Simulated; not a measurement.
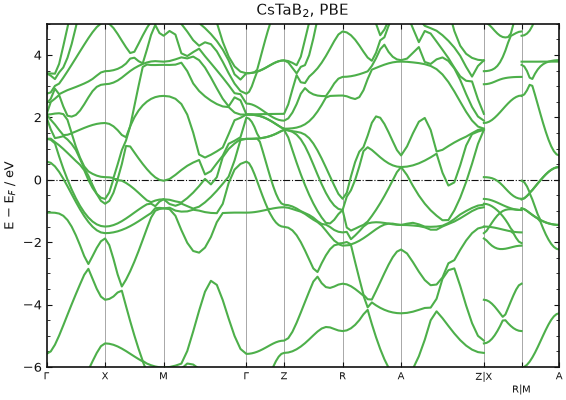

Band structure. Energies are counted from the Fermi level.

What lattice type does the k path imply?

Answer. A primitive tetragonal lattice: the path Γ–X–M–Γ–Z–R–A–Z|X–R|M–A runs through the special points of its Brillouin zone.

This input was run:

```
crystal:
  lattice:
    - [3.5113334263, 0.0, 0.0]
    - [0.0, 3.5113334263, 0.0]
    - [0.0, 0.0, 5.4498507521]
  atoms:
    - { symbol: Cs, position: [0.5, 0.5, 0.5] }
    - { symbol: Ta, position: [0.0, 0.0, 0.0] }
    - { symbol: B, position: [0.0, 0.0, 0.5] }
    - { symbol: B, position: [0.5, 0.5, 0.0] }
basis:
  ecutwfc: 420
kpoints:
  mp_grid: { grid: [14, 14, 10] }
  band_path:
    path:
      - [[0.0, 0.0, 0.0], [0.0, 0.5, 0.0], [0.5, 0.5, 0.0], [0.0, 0.0, 0.0], [0.0, 0.0, 0.5], [0.0, 0.5, 0.5], [0.5, 0.5, 0.5], [0.0, 0.0, 0.5]]
      - [[0.0, 0.5, 0.0], [0.0, 0.5, 0.5]]
      - [[0.5, 0.5, 0.0], [0.5, 0.5, 0.5]]
    npoints: 14
hamiltonian:
  xc: pbe
scf:
  occupations: { method: gaussian, width: 0.1 }
  n_extra_bands: 10
output:
  forces: true
  stress: true
  eigenvalues: true
  populations: true
  dos: { projected: true, de: 0.02, nscf_kmesh: { grid: [17, 17, 12] } }
  bader: true
  write_density: true
  write_potential: true
  elf: true
  volumetric_format: npy
```

Run as:
```bash
dft run input.yaml --threads 1 --pin off --max-ram 2560MiB --backend cpu --events-out ev --progress --plain --runs-dir out
```

Is there a gap at the Fermi level?

Answer. A metal: 5 bands cross the Fermi level along this path.

Which levels at Γ lie nearest to the Fermi level?

Answer. At Γ the nearest levels lie 1.05 eV below and 0.58 eV above the Fermi level.

On which lines of the path do bands cross the Fermi level?

Answer. Bands cross the Fermi level on every line of the path.

The structure is an invented one, so it need not be a known or stable phase. Spin-orbit coupling is left out, which matters for Ta.

Time and hardware: the PBE single point behind this (4 atoms in its input) took 1.7 min on one thread of Arm Neoverse N1, with a peak memory of 0.61 GiB. The host was shared with other jobs. The program was a development build.
